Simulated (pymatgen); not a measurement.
# TeO₂: neutron powder diffraction

TeO₂ is tetragonal, space group P4₁2₁2 (No. 92). What is shown is a simulation from the crystal structure: neutrons of 1.494 Å, from 5° to 55°, kinematic theory, the atoms at rest. Lines under 0.5 % of the strongest are left out.

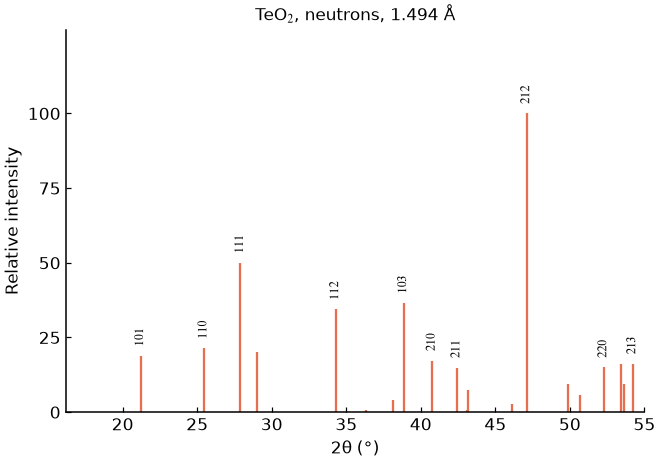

## Read from the plot

1. (110) stands at 25.45° and (004) at 46.13°. What are a and c of this tetragonal cell?
2. Where would the line at 27.90° stand with neutrons of 1.8 Å?
3. Which spacing of lattice planes gives the strongest line?

## Answers

1. (110) gives a = d√(h² + k²) = 3.391 × 1.414 = 4.79 Å; (004) gives c = 4d = 4 × 1.907 = 7.62 Å.
2. The spacing stays at 3.099 Å, so sin θ = 1.8 / (2 × 3.099) = 0.2904 and 2θ = 33.8°.
3. d = λ / (2 sin θ) = 1.4940 / (2 × sin 23.555°) = 1.869 Å; the planes are (212).

Run time: 2.6 s on 1 thread of Intel Xeon 6975P-C (Granite Rapids), shared host (pymatgen, neutron powder pattern, TeO2).
